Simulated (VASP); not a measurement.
# Electron bands of YIr₂Si₂

YIr₂Si₂, tetragonal, space group I4/mmm (No. 139), with a = 4.071 Å and c = 9.920 Å. The bands below were computed with r²SCAN in VASP (7 × 7 × 7 k-points). Zero is the Fermi level.

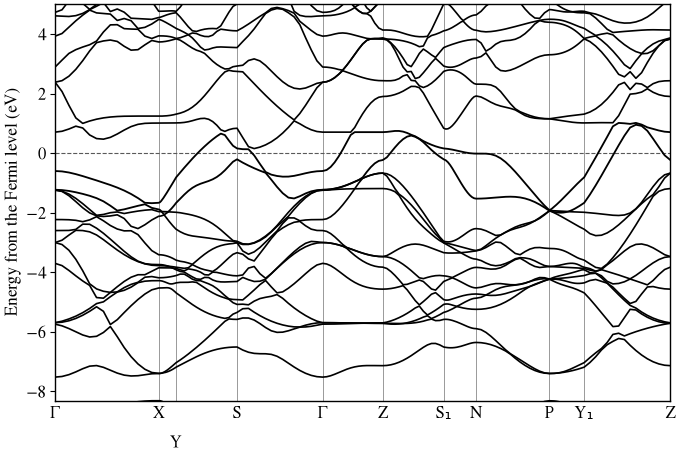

There is no gap: two bands pass through the Fermi level on the path. The lowest of them runs from −1.97 eV between Y and X (about 47 % of the way from Y) to 0.95 eV between Z and Y₁ (about 40 % of the way from Z). Another, higher up, runs from −1.92 eV at P to 1.01 eV between Z and Y₁ (about 40 % of the way from Z). No spin–orbit coupling is included, which for Ir changes the bands noticeably.

Run time: 3.9 min on 4 MPI ranks of AMD EPYC 7R43 (Zen 3), shared host (VASP, SCF and bands, r2SCAN, YSi2Ir2, 5 atoms, k-mesh 7×7×7, cutoff 400 eV).
